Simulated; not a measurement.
## Ga2O3 (R-3c): O_i (4-fold void), q = −2

Aim: the structure, spin and electronic states of O_i (4-fold void) in Ga2O3 (R-3c) with charge −2. The model is a cell of 80 host atoms with 1 O put in.

Calculated with an electronic-structure code; plane-wave PAW DFT, PBEsol; relaxation and single points of a defect supercell at fixed charge in a uniform background.

## (1) The structure

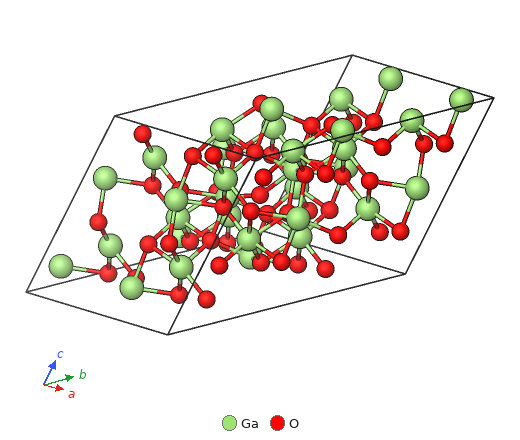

The cell as given, slightly off an axis (gallium green, oxygen red).

The cell holds 81 atoms: 32 Ga and 49 O. Its edges and angles: a = 10.665 Å, b = 10.665 Å, c = 10.665 Å, α = 55.9°, β = 55.9°, γ = 55.9°. It derives from Ga2O3 (space group R-3c). Nearest the centre at fractional (0.043, 0.489, 0.447): O81 at 0.00 Å, Ga41 at 1.82 Å, O26 at 1.82 Å, O69 at 1.82 Å, O8 at 1.82 Å, Ga33 at 2.18 Å, O75 at 2.42 Å, O17 at 2.42 Å. The cell carries charge −2.

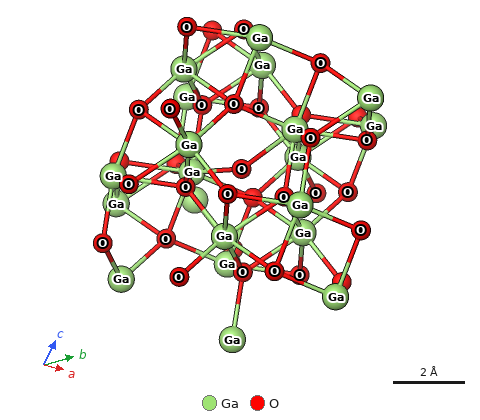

The atoms within 5 Å of the centre.

Known beforehand: the electronic dielectric constant, (4.48, 4.48, 4.34), and the static one, (13.08, 13.08, 18.82), from a response run on this crystal (DFPT, PBEsol) at that run's own cell.

The cell's shortest repeat is 10.0 Å.

## (2) Relaxation, PBEsol

Each atom starts 0.05 Å or so off its site in a random direction. Forces are taken at one point at (¼, ¼, ¼). The cell holds 2 electrons more than the neutral one, with a uniform background that keeps it neutral on the whole.

File qm2.relax/input.yaml:

```yaml
crystal:
  lattice:
    - [5.00103267, 2.88734759, 8.96582704]
    - [-5.00103267, 2.88734759, 8.96582704]
    - [0.0, -5.77469509, 8.96582708]
  atoms:
    - { symbol: Ga, position: [0.42786234, 0.42786234, 0.42786234] }
    - { symbol: Ga, position: [0.32213766, 0.32213766, 0.32213766] }
    - { symbol: Ga, position: [0.07213766, 0.07213766, 0.07213766] }
    - { symbol: Ga, position: [0.17786234, 0.17786234, 0.17786234] }
    - { symbol: O, position: [0.375, 0.2236078, 0.0263922] }
    - { symbol: O, position: [0.2236078, 0.0263922, 0.375] }
    - { symbol: O, position: [0.0263922, 0.375, 0.2236078] }
    - { symbol: O, position: [0.125, 0.2763922, 0.4736078] }
    - { symbol: O, position: [0.4736078, 0.125, 0.2763922] }
    - { symbol: O, position: [0.2763922, 0.4736078, 0.125] }
    - { symbol: Ga, position: [0.42786234, 0.42786234, 0.92786234] }
    - { symbol: Ga, position: [0.32213766, 0.32213766, 0.82213766] }
    - { symbol: Ga, position: [0.07213766, 0.07213766, 0.57213766] }
    - { symbol: Ga, position: [0.17786234, 0.17786234, 0.67786234] }
    - { symbol: O, position: [0.375, 0.2236078, 0.5263922] }
    - { symbol: O, position: [0.2236078, 0.0263922, 0.875] }
    - { symbol: O, position: [0.0263922, 0.375, 0.7236078] }
    - { symbol: O, position: [0.125, 0.2763922, 0.9736078] }
    - { symbol: O, position: [0.4736078, 0.125, 0.7763922] }
    - { symbol: O, position: [0.2763922, 0.4736078, 0.625] }
    - { symbol: Ga, position: [0.42786234, 0.92786234, 0.42786234] }
    - { symbol: Ga, position: [0.32213766, 0.82213766, 0.32213766] }
    - { symbol: Ga, position: [0.07213766, 0.57213766, 0.07213766] }
    - { symbol: Ga, position: [0.17786234, 0.67786234, 0.17786234] }
    - { symbol: O, position: [0.375, 0.7236078, 0.0263922] }
    - { symbol: O, position: [0.2236078, 0.5263922, 0.375] }
    - { symbol: O, position: [0.0263922, 0.875, 0.2236078] }
    - { symbol: O, position: [0.125, 0.7763922, 0.4736078] }
    - { symbol: O, position: [0.4736078, 0.625, 0.2763922] }
    - { symbol: O, position: [0.2763922, 0.9736078, 0.125] }
    - { symbol: Ga, position: [0.42786234, 0.92786234, 0.92786234] }
    - { symbol: Ga, position: [0.32213766, 0.82213766, 0.82213766] }
    - { symbol: Ga, position: [0.07213766, 0.57213766, 0.57213766] }
    - { symbol: Ga, position: [0.17786234, 0.67786234, 0.67786234] }
    - { symbol: O, position: [0.375, 0.7236078, 0.5263922] }
    - { symbol: O, position: [0.2236078, 0.5263922, 0.875] }
    - { symbol: O, position: [0.0263922, 0.875, 0.7236078] }
    - { symbol: O, position: [0.125, 0.7763922, 0.9736078] }
    - { symbol: O, position: [0.4736078, 0.625, 0.7763922] }
    - { symbol: O, position: [0.2763922, 0.9736078, 0.625] }
    - { symbol: Ga, position: [0.92786234, 0.42786234, 0.42786234] }
    - { symbol: Ga, position: [0.82213766, 0.32213766, 0.32213766] }
    - { symbol: Ga, position: [0.57213766, 0.07213766, 0.07213766] }
    - { symbol: Ga, position: [0.67786234, 0.17786234, 0.17786234] }
    - { symbol: O, position: [0.875, 0.2236078, 0.0263922] }
    - { symbol: O, position: [0.7236078, 0.0263922, 0.375] }
    - { symbol: O, position: [0.5263922, 0.375, 0.2236078] }
    - { symbol: O, position: [0.625, 0.2763922, 0.4736078] }
    - { symbol: O, position: [0.9736078, 0.125, 0.2763922] }
    - { symbol: O, position: [0.7763922, 0.4736078, 0.125] }
    - { symbol: Ga, position: [0.92786234, 0.42786234, 0.92786234] }
    - { symbol: Ga, position: [0.82213766, 0.32213766, 0.82213766] }
    - { symbol: Ga, position: [0.57213766, 0.07213766, 0.57213766] }
    - { symbol: Ga, position: [0.67786234, 0.17786234, 0.67786234] }
    - { symbol: O, position: [0.875, 0.2236078, 0.5263922] }
    - { symbol: O, position: [0.7236078, 0.0263922, 0.875] }
    - { symbol: O, position: [0.5263922, 0.375, 0.7236078] }
    - { symbol: O, position: [0.625, 0.2763922, 0.9736078] }
    - { symbol: O, position: [0.9736078, 0.125, 0.7763922] }
    - { symbol: O, position: [0.7763922, 0.4736078, 0.625] }
    - { symbol: Ga, position: [0.92786234, 0.92786234, 0.42786234] }
    - { symbol: Ga, position: [0.82213766, 0.82213766, 0.32213766] }
    - { symbol: Ga, position: [0.57213766, 0.57213766, 0.07213766] }
    - { symbol: Ga, position: [0.67786234, 0.67786234, 0.17786234] }
    - { symbol: O, position: [0.875, 0.7236078, 0.0263922] }
    - { symbol: O, position: [0.7236078, 0.5263922, 0.375] }
    - { symbol: O, position: [0.5263922, 0.875, 0.2236078] }
    - { symbol: O, position: [0.625, 0.7763922, 0.4736078] }
    - { symbol: O, position: [0.9736078, 0.625, 0.2763922] }
    - { symbol: O, position: [0.7763922, 0.9736078, 0.125] }
    - { symbol: Ga, position: [0.92786234, 0.92786234, 0.92786234] }
    - { symbol: Ga, position: [0.82213766, 0.82213766, 0.82213766] }
    - { symbol: Ga, position: [0.57213766, 0.57213766, 0.57213766] }
    - { symbol: Ga, position: [0.67786234, 0.67786234, 0.67786234] }
    - { symbol: O, position: [0.875, 0.7236078, 0.5263922] }
    - { symbol: O, position: [0.7236078, 0.5263922, 0.875] }
    - { symbol: O, position: [0.5263922, 0.875, 0.7236078] }
    - { symbol: O, position: [0.625, 0.7763922, 0.9736078] }
    - { symbol: O, position: [0.9736078, 0.625, 0.7763922] }
    - { symbol: O, position: [0.7763922, 0.9736078, 0.625] }
    - { symbol: O, position: [0.043095, 0.488884, 0.447135] }
  host:
    repeats: [2, 2, 2]
    atoms:
      - { symbol: Ga, position: [0.85572467, 0.85572467, 0.85572467] }
      - { symbol: Ga, position: [0.64427533, 0.64427533, 0.64427533] }
      # ... 8 more atoms of the perfect host
total_charge: -2
basis:
  ecutwfc: 420
  xc_grid: 2
hamiltonian:
  xc: pbesol
  pseudopotentials: { kind: paw, paw: { folder: soft_1 }, xc_functional: pbe }
kpoints:
  mp_grid: { grid: [1, 1, 1], shift: [0.25, 0.25, 0.25] }
scf:
  occupations: { method: fixed }
  max_iter: 60
output:
  forces: true
  charged_corrections:
    epsilon: [4.48, 4.48, 4.34]
    static_epsilon: [13.08, 13.08, 18.82]
    defect_position: [0.043095, 0.488884, 0.447135]
relax:
  f_tol: 0.02
  max_steps: 80
  random_displacement: { amplitude: 0.05, seed: 3180 }
checkpoint:
  write: "../qm2.relax.run"
  compress: false
  write_wavefunctions: true
  write_every: 100000
```

Run with:

```console
> dft run input.yaml --threads 4 --pin off --max-ram 15073MiB --backend cpu --events-out ev --progress --plain --runs-dir out
```

Numbers of over 12 decimals in the logs are rounded to 6 here.

The program printed:

```text
[... repeated set-up lines and file paths are left out, and long positions are rounded to six places ...]
Engine: dft, aarch64-unknown-linux-gnu
Pseudopotentials: kind: paw
Pseudopotential: Ga, paw, valence charge 13, recommended cutoff 420 eV (normal), soft_1/Ga.paw
Pseudopotential: O, paw, valence charge 6, recommended cutoff 420 eV (normal), soft_1/O.paw
Functional definition: PBEsol
  exchange = pbesol_x
  correlation = pbesol_c
Crystal: 81 atoms, lattice volume = 776.784 Å³
Basis set: ecut = 420 eV, 15215 PW (Γ), exchange–correlation on 144×144×144 points (8 copies of the dense FFT grid, shifted against one another)
Bands: 437, of which v1, the nominal top of the filled ones, is band 356 counted from 1 (355 counted from 0)
Symmetry: 1 space group operations
k-points: 1
Non-local potential: Ga, projectors of the file, l = 0: 2, l = 1: 2, l = 2: 3, l = 3: 1
Non-local potential: O, projectors of the file, l = 0: 2, l = 1: 2, l = 2: 1
PAW form: soft (Blöchl's): semilocal exchange-correlation on the pseudo side does not see the compensation charge
PAW frozen core: Ga, regenerated for the run's functional, and the local potential with it (the file was generated under x = pbe(κ = 0.804, μ = 0.219515), c = pbe(β = 0.066725))
PAW frozen core: O, regenerated for the run's functional, and the local potential with it (the file was generated under x = pbe(κ = 0.804, μ = 0.219515), c = pbe(β = 0.066725))
PAW one-centre angular grid: Ga, 590 points (default); XC on 64 Gauss nodes
PAW one-centre angular grid: O, 110 points (default); XC on 64 Gauss nodes
Initial density: superposition of atomic densities (chi_scale 0.1, normalization cell, long waves kept (reshape's long-wave potential 0.30 eV rms))
Initial wavefunctions: pseudopotential atomic-orbital guess
Functional: x = pbesol(κ = 0.804, μ = 0.123457), c = pbesol(β = 0.046)
SCF iter   1: F=—  HF=-147272.106705 eV  |F-HF|=—  |Δ(HF+E_count)|=         —  Δρ=1.12e-1  dr2=4.71e1  ethr=3.10e-3  ⟨swp⟩=4.0  Hψ=1175  notcnv=0  defer=77
preconditioner: auto → Resta (q_TF=auto, 2.689 Å⁻¹)  ε∞=4.6  [insulator: Δε(μ)=0.947 eV  Ē_g=18.801 eV  n_scr=276 (ndim 8)  ℏωp=35.6 eV  f_vac=0.000  ε∞_Penn≈4.6]
SCF iter   2: F=—  HF=-147263.485737 eV  |F-HF|=—  |Δ(HF+E_count)|=    8.62e0  Δρ=6.75e-2  dr2=2.51e1  ethr=3.10e-3  ⟨swp⟩=2.0  Hψ=835  notcnv=0  defer=77
SCF iter   3: F=—  HF=-147265.270112 eV  |F-HF|=—  |Δ(HF+E_count)|=    1.78e0  Δρ=7.47e-2  dr2=6.87e1  ethr=3.10e-3  ⟨swp⟩=4.0  Hψ=795  notcnv=0  defer=77  recentre
SCF iter   4: F=—  HF=-147259.253400 eV  |F-HF|=—  |Δ(HF+E_count)|=    6.02e0  Δρ=2.51e-2  dr2=3.67e0  ethr=3.10e-3  ⟨swp⟩=2.0  Hψ=833  notcnv=0  defer=79
SCF iter   5: F=—  HF=-147258.598059 eV  |F-HF|=—  |Δ(HF+E_count)|=   6.55e-1  Δρ=1.44e-2  dr2=1.11e0  ethr=5.16e-4  ⟨swp⟩=2.0  Hψ=785  notcnv=0  defer=79
SCF iter   6: F=—  HF=-147258.900196 eV  |F-HF|=—  |Δ(HF+E_count)|=   3.02e-1  Δρ=3.00e-2  dr2=9.74e0  ethr=1.57e-4  ⟨swp⟩=2.0  Hψ=833  notcnv=0  defer=79  recentre
SCF iter   7: F=—  HF=-147258.748207 eV  |F-HF|=—  |Δ(HF+E_count)|=   1.52e-1  Δρ=1.53e-2  dr2=1.88e0  ethr=1.57e-4  ⟨swp⟩=3.0  Hψ=719  notcnv=0  defer=79
SCF iter   8: F=—  HF=-147258.635093 eV  |F-HF|=—  |Δ(HF+E_count)|=   1.13e-1  Δρ=9.21e-3  dr2=7.98e-1  ethr=1.57e-4  ⟨swp⟩=2.0  Hψ=785  notcnv=0  defer=79
SCF iter   9: F=—  HF=-147258.603686 eV  |F-HF|=—  |Δ(HF+E_count)|=   3.14e-2  Δρ=1.10e-2  dr2=8.08e-1  ethr=1.12e-4  ⟨swp⟩=2.0  Hψ=364  notcnv=0  defer=77
SCF iter  10: F=—  HF=-147258.690043 eV  |F-HF|=—  |Δ(HF+E_count)|=   8.64e-2  Δρ=1.48e-2  dr2=1.64e0  ethr=1.12e-4  ⟨swp⟩=2.0  Hψ=670  notcnv=0  defer=77
SCF iter  11: F=—  HF=-147258.680359 eV  |F-HF|=—  |Δ(HF+E_count)|=   9.68e-3  Δρ=1.40e-2  dr2=1.54e0  ethr=1.12e-4  ⟨swp⟩=2.0  Hψ=476  notcnv=0  defer=78
SCF iter  12: F=—  HF=-147258.607075 eV  |F-HF|=—  |Δ(HF+E_count)|=   7.33e-2  Δρ=8.57e-3  dr2=6.81e-1  ethr=1.12e-4  ⟨swp⟩=2.0  Hψ=364  notcnv=0  defer=77
SCF iter  13: F=—  HF=-147258.593113 eV  |F-HF|=—  |Δ(HF+E_count)|=   1.40e-2  Δρ=4.07e-3  dr2=1.44e-1  ethr=9.57e-5  ⟨swp⟩=2.0  Hψ=361  notcnv=0  defer=77
SCF iter  14: F=—  HF=-147258.598807 eV  |F-HF|=—  |Δ(HF+E_count)|=   5.69e-3  Δρ=7.57e-3  dr2=5.42e-1  ethr=2.02e-5  ⟨swp⟩=2.0  Hψ=364  notcnv=0  defer=77  recentre
SCF iter  15: F=—  HF=-147258.592347 eV  |F-HF|=—  |Δ(HF+E_count)|=   6.46e-3  Δρ=4.13e-3  dr2=1.55e-1  ethr=2.02e-5  ⟨swp⟩=2.0  Hψ=476  notcnv=0  defer=78
SCF iter  16: F=—  HF=-147258.591789 eV  |F-HF|=—  |Δ(HF+E_count)|=   5.58e-4  Δρ=2.71e-3  dr2=7.04e-2  ethr=2.02e-5  ⟨swp⟩=1.0  Hψ=360  notcnv=0  defer=77
SCF iter  17: F=—  HF=-147258.591171 eV  |F-HF|=—  |Δ(HF+E_count)|=   6.18e-4  Δρ=7.87e-4  dr2=5.81e-3  ethr=9.88e-6  ⟨swp⟩=1.0  Hψ=360  notcnv=0  defer=77
SCF iter  18: F=—  HF=-147258.590305 eV  |F-HF|=—  |Δ(HF+E_count)|=   8.66e-4  Δρ=7.37e-4  dr2=5.23e-3  ethr=8.16e-7  ⟨swp⟩=1.0  Hψ=360  notcnv=0  defer=77
SCF iter  19: F=—  HF=-147258.590279 eV  |F-HF|=—  |Δ(HF+E_count)|=   2.62e-5  Δρ=1.76e-4  dr2=2.92e-4  ethr=7.35e-7  ⟨swp⟩=1.0  Hψ=360  notcnv=0  defer=77
SCF iter  20: F=—  HF=-147258.590281 eV  |F-HF|=—  |Δ(HF+E_count)|=   1.70e-6  Δρ=2.42e-4  dr2=5.73e-4  ethr=4.10e-8  ⟨swp⟩=1.0  Hψ=360  notcnv=0  defer=77
SCF iter  21: F=—  HF=-147258.590277 eV  |F-HF|=—  |Δ(HF+E_count)|=   3.44e-6  Δρ=7.19e-5  dr2=4.83e-5  ethr=4.10e-8  ⟨swp⟩=1.0  Hψ=360  notcnv=0  defer=77
SCF iter  22: F=-147258.590276 eV  HF=-147258.590277 eV  |F-HF|=1.52e-6  |Δ(HF+E_count)|=   2.32e-7  Δρ=1.60e-5  dr2=1.74e-6  ethr=1.40e-9  ⟨swp⟩=2.0  Hψ=874  notcnv=0
SCF 1 converged in 22 iterations: F = -147258.590276 eV  dr2 = 1.74e-6
  greatest PAW one-centre occupation: 0.998 electrons in one spin orbital (limit 2), on the Ga atom at site 60 (counted from 0), in its partial waves of l = 2
relax step   1: F+E_penalty+E_count = -147258.59027555 eV  Δ(F+E_penalty+E_count) = +0.000e0 eV  max|allowed force component| = 6.496e0 eV/Å  Δτ_max = 0.0000 Å  (22 SCF iters, dr2 threshold 1.00e-5 eV, accepted)
[... the SCF cycles and remarks between the steps are left out from here to the last step ...]
relax step   2: F+E_penalty+E_count = -147262.06163523 eV  Δ(F+E_penalty+E_count) = -3.471e0 eV  max|allowed force component| = 3.027e0 eV/Å  Δτ_max = 0.1947 Å  (14 SCF iters, dr2 threshold 1.00e-4 eV, accepted)
relax step   3: F+E_penalty+E_count = -147264.56032394 eV  Δ(F+E_penalty+E_count) = -2.499e0 eV  max|allowed force component| = 2.089e0 eV/Å  Δτ_max = 0.2000 Å  (14 SCF iters, dr2 threshold 1.00e-4 eV, accepted)
relax step   4: F+E_penalty+E_count = -147265.03611259 eV  Δ(F+E_penalty+E_count) = -4.758e-1 eV  max|allowed force component| = 6.813e0 eV/Å  Δτ_max = 0.1943 Å  (7 SCF iters, dr2 threshold 1.00e-4 eV, accepted)
relax step   5: F+E_penalty+E_count = -147265.75556959 eV  Δ(F+E_penalty+E_count) = -7.195e-1 eV  max|allowed force component| = 1.275e0 eV/Å  Δτ_max = 0.2000 Å  (7 SCF iters, dr2 threshold 1.00e-4 eV, accepted)
relax step   6: F+E_penalty+E_count = -147266.03217728 eV  Δ(F+E_penalty+E_count) = -2.766e-1 eV  max|allowed force component| = 3.115e-1 eV/Å  Δτ_max = 0.2000 Å  (6 SCF iters, dr2 threshold 1.00e-4 eV, accepted)
relax step   7: F+E_penalty+E_count = -147266.24368185 eV  Δ(F+E_penalty+E_count) = -2.115e-1 eV  max|allowed force component| = 7.070e-1 eV/Å  Δτ_max = 0.2000 Å  (7 SCF iters, dr2 threshold 6.07e-6 eV, accepted)
relax step   8: F+E_penalty+E_count = -147266.49465104 eV  Δ(F+E_penalty+E_count) = -2.510e-1 eV  max|allowed force component| = 7.704e-1 eV/Å  Δτ_max = 0.2000 Å  (6 SCF iters, dr2 threshold 3.12e-5 eV, accepted)
relax step   9: F+E_penalty+E_count = -147266.76340403 eV  Δ(F+E_penalty+E_count) = -2.688e-1 eV  max|allowed force component| = 1.581e-1 eV/Å  Δτ_max = 0.1944 Å  (7 SCF iters, dr2 threshold 1.00e-4 eV, accepted)
relax step  10: F+E_penalty+E_count = -147266.76864510 eV  Δ(F+E_penalty+E_count) = -5.241e-3 eV  max|allowed force component| = 1.310e-2 eV/Å  Δτ_max = 0.0207 Å  (6 SCF iters, dr2 threshold 1.56e-6 eV, accepted)
iter 1 solved again at ethr=5.94e-11 eV; its pass at ethr=3.10e-3 eV (dr2=4.23e-7 eV) is discarded
SCF iter   1: F=—  HF=-147266.768632 eV  |F-HF|=—  |Δ(HF+E_count)|=         —  Δρ=7.73e-6  dr2=4.23e-7  ethr=5.94e-11  ⟨swp⟩=1.0  Hψ=1098  notcnv=0  defer=75
SCF iter   2: F=—  HF=-147266.768645 eV  |F-HF|=—  |Δ(HF+E_count)|=   1.36e-5  Δρ=3.79e-6  dr2=1.20e-7  ethr=5.94e-11  ⟨swp⟩=2.0  Hψ=678  notcnv=0  defer=75
SCF iter   3: F=-147266.768645 eV  HF=-147266.768645 eV  |F-HF|=7.13e-9  |Δ(HF+E_count)|=   3.58e-9  Δρ=2.21e-6  dr2=4.41e-8  ethr=1.40e-11  ⟨swp⟩=3.0  Hψ=1106  notcnv=0
SCF 11 converged in 3 iterations: F = -147266.768645 eV  dr2 = 4.41e-8
relax step  11: F+E_penalty+E_count = -147266.76864526 eV  Δ(F+E_penalty+E_count) = -1.600e-7 eV  max|allowed force component| = 1.313e-2 eV/Å  Δτ_max = 0.0000 Å  (3 SCF iters, accepted)
NSCF: frozen V_eff on 1 k-points
the band table was solved once a step of the walk had ended and its energy, with any forces and stress, was formed, with the checks that follow a solve (1630 applications of the Hamiltonian). They found nothing against the state; [...]
SCF converged after 3 iterations
Free energy (F): -147266.768645 eV
Harris-Foulkes:  -147266.768645 eV  (|F-HF|=7.13e-9)
Internal energy: -147266.768645 eV  (E = F + TS)
E sigma→0 (E₀):  -147266.768645 eV
Fermi energy:    9.995196 eV
--- Per-component energies (eV) ---
  E_band       = 48.012353
  E_kinetic    = 11916.947774
  E_local      = -51097.010533  (includes V_loc(G=0)·N_el)
  E_nonlocal   = -152.048981
  E_hartree    = 30670.006708
  E_xc         = -5462.689882
  E_vxc        = -6237.174184  (∫ρ·V_xc dr)
  E_paw        = -70492.360382  (= ΣΔE_a)
  E_vpaw       = -15722.746588  (= ΣTr[D̂ρ^β])
  E_aug_tail   = 0.032170  (compensation charges beyond the density's cutoff)
  E_ewald      = -62678.989958
  E_core_change = 29.344439  (= ΣΔE_core)
  E_smearing   = -0.000000  (= −TS)
  E_closure    = 0.000000  (closes the sum)
  E_deformation_potential = -37.328055  (in the stress; not in F)
  Σ components = -147266.768645   (vs F -147266.768645, Δ=0.00e0)
--- Forces (eV/Å), atoms counted from 1 ---
  atom   1  Ga     0.00450861    -0.00196160     0.00054768
  atom   2  Ga    -0.00129697    -0.00407929     0.00246917
  [... 5 atoms left out ...]
  atom   8  O      0.00136863     0.00097694     0.00127756
  [... 8 atoms left out ...]
  atom  17  O      0.00459359    -0.00521132     0.00004871
  [... 8 atoms left out ...]
  atom  26  O      0.00316683    -0.00018701    -0.00155455
  [... 6 atoms left out ...]
  atom  33  Ga     0.00348171     0.00254390    -0.00021946
  [... 7 atoms left out ...]
  atom  41  Ga     0.00530444    -0.00092334     0.01312575
  [... 18 atoms left out ...]
  atom  60  O     -0.00295667    -0.00552235     0.00412440
  [... 8 atoms left out ...]
  atom  69  O     -0.00629511     0.00330191    -0.00980117
  [... 5 atoms left out ...]
  atom  75  O     -0.00028287    -0.00473210     0.00115713
  [... 5 atoms left out ...]
  atom  81  O      0.00455309    -0.00748409     0.00519042
  max |Σ_I F_I| component: 1.84e-5 eV/Å
--- Charged-cell corrections in eV (Makov–Payne, q = -2.000 e, ε = [13.080, 13.080, 18.820]) ---
  F (periodic)     = -147266.768645  (uncorrected; the corrections below are reported, never added to it)
  E_corr1          = +0.612198  (monopole, q²α_M/2ε̄L, of the cell on which ε is isotropic)
  F Makov-Payne    = -147266.156448  (F + E_corr1; no measured alignment; for a localised charge, not one spread in a band: unchecked)
  no potential alignment in this run, which stands beside a crystal: run the host's input off dft write-host-input, and read the two finished runs by dft place-levels (neither reads a slab, a wire or a sheet, whose cell leaves a vacuum)
--- Band table (eV) ---
  k-point 0: bands = ["-9.8406", "-9.3723", "-9.0751", "-9.0299", [... 429 left out ...] "20.8427", "20.9673", "20.9792", "21.0820"]
--- Relaxed structure (11 steps of the walk, 11 accepted, 0 SCFs on fresh bases) ---
  F+E_penalty+E_count = -147266.76864526 eV   max|allowed force component| = 1.313e-2 eV/Å
  atoms:
    - { symbol: Ga, position: [0.438615, 0.432688, 0.432614] }
    - { symbol: Ga, position: [0.331983, 0.319498, 0.327896] }
    [... 5 atoms left out ...]
    - { symbol: O, position: [0.130754, 0.272375, 0.472744] }
    [... 8 atoms left out ...]
    - { symbol: O, position: [0.028547, 0.374813, 0.720088] }
    [... 8 atoms left out ...]
    - { symbol: O, position: [0.259905, 0.514749, 0.375960] }
    [... 6 atoms left out ...]
    - { symbol: Ga, position: [0.062548, 0.574142, 0.553386] }
    [... 7 atoms left out ...]
    - { symbol: Ga, position: [0.935382, 0.442231, 0.423399] }
    [... 18 atoms left out ...]
    - { symbol: O, position: [0.772632, 0.474002, 0.628406] }
    [... 8 atoms left out ...]
    - { symbol: O, position: [0.872446, 0.645047, 0.246526] }
    [... 5 atoms left out ...]
    - { symbol: O, position: [0.853423, 0.740729, 0.565560] }
    [... 5 atoms left out ...]
    - { symbol: O, position: [0.006270, 0.602706, 0.380287] }
```

The job ended after 3.5 min (4 threads of Arm Neoverse V2, shared host; peak memory 2.2 GiB; 13 min of CPU time).

[end of part 1 of 2]

[Logs are printed without paths, hosts, clocks, repeated set-up lines and the standing remarks that a program may print on its own settings, such as how far it seeks lower states.]

[Hosts, paths, dates, database ids (printed as entryN), source tags and the programs' standing remarks are cut or masked in the printed files.]

[A defect's name tells the site on which it was built; relaxed atoms can leave that site.]

[For some hosts the program warned that the k-mesh of the response run may be too coarse for force constants and the static dielectric constant; such warnings are not shown here.]
